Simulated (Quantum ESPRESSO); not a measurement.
# How the atoms sit in SiO₂

Cristobalite (SiO₂) (space group P4₁2₁2, No. 92); a = 4.917 Å and c = 6.815 Å. Cell and atoms were relaxed with LDA in Quantum ESPRESSO.

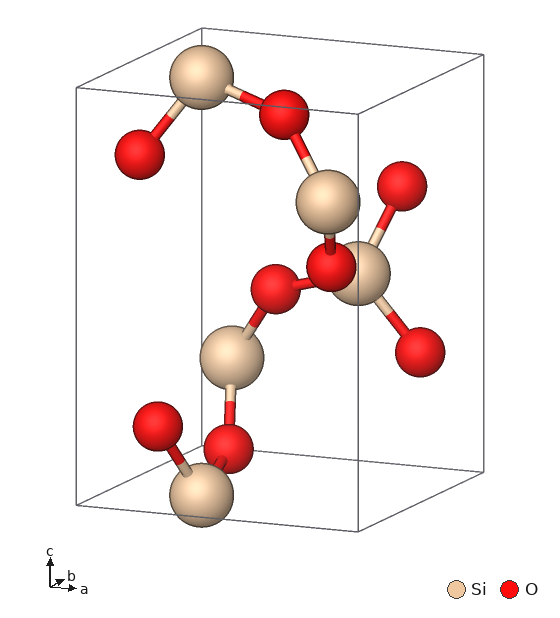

The picture shows more atoms than one cell owns: a corner is shared by eight cells, an edge by four and a face by two. That gives:

| element | place | drawn | share of each | atoms |
| --- | --- | --- | --- | --- |
| Si | on a face | 2 | 1/2 | 1 |
| Si | inside | 3 | 1 | 3 |
| O | inside | 8 | 1 | 8 |

So the cell holds 4 Si and 8 O, which is four formula units of SiO₂.

Its volume is 164.76 Å³ and the atoms in it weigh 240.33 u, so the density is 240.33 × 1.6605 / 164.76 = 2.42 g/cm³.

Run time: 8.8 min on 4 MPI ranks of Arm Neoverse V2, shared host (Quantum ESPRESSO's pw.x, cell relaxation, LDA, SiO2, 12 atoms, k-mesh 4×4×4, cutoff 612.3 eV).

[This study's Quantum ESPRESSO runs used version 7.5.]
